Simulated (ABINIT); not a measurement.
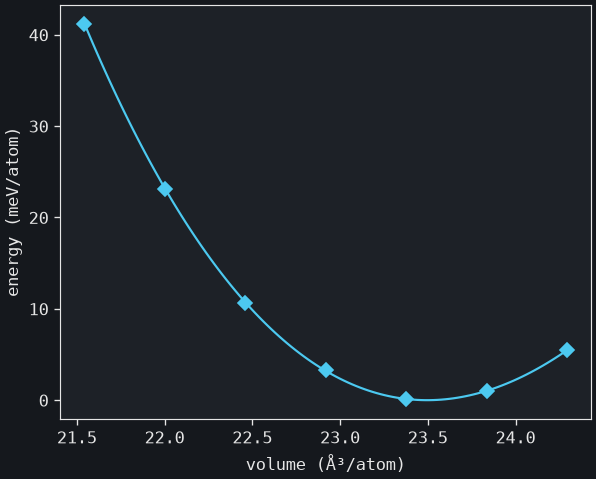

The picture above shows the energy against volume for SnAs, space group Fm-3m (No. 225).

Structure:
```xyz
2
Lattice="0.0000 2.8405 2.8405 2.8405 0.0000 2.8405 2.8405 2.8405 0.0000" Properties=species:S:1:pos:R:3 pbc="T T T"
Sn    0.0000    0.0000    0.0000
As    2.8405    2.8405    2.8405
```

How it was computed, with ABINIT 10.8.3: plane-wave DFT, no spin polarisation; energies at scaled volumes of the given cell, shape and fractions fixed, counted from the fit's minimum, third-order Birch-Murnaghan fit. Level: PBE with D4.

- k mesh: 8×8×8
- occupations: Fermi–Dirac
- smearing width: 0.05 eV
- potentials: JTH PAW PBE v2.0
- wave cutoff: 598.7 eV
- program settings: ecut fine grid 1197.3 eV

> How stiff is the solid, and where is its volume at rest?

A third-order Birch–Murnaghan fit gives V0 = 23.50 Å³/atom, B0 = 69 GPa and B′ = 4.7.

Limits of the calculation: pressures at fixed basis lie under the slope of the energies.

The computed values:

```json
{"volume (Å³/atom)": "21.54", "energy (meV/atom)": "41.23"}
{"volume (Å³/atom)": "22.00", "energy (meV/atom)": "23.17"}
{"volume (Å³/atom)": "22.46", "energy (meV/atom)": "10.66"}
{"volume (Å³/atom)": "22.92", "energy (meV/atom)": "3.31"}
{"volume (Å³/atom)": "23.38", "energy (meV/atom)": "0.12"}
{"volume (Å³/atom)": "23.84", "energy (meV/atom)": "0.96"}
{"volume (Å³/atom)": "24.29", "energy (meV/atom)": "5.51"}
```

Run time: the PBE+D4 equation of state behind this (2 atoms in its input) took 3.2 min of wall time on one thread of Arm Neoverse V2. The host was shared with other jobs, which can slow a run.
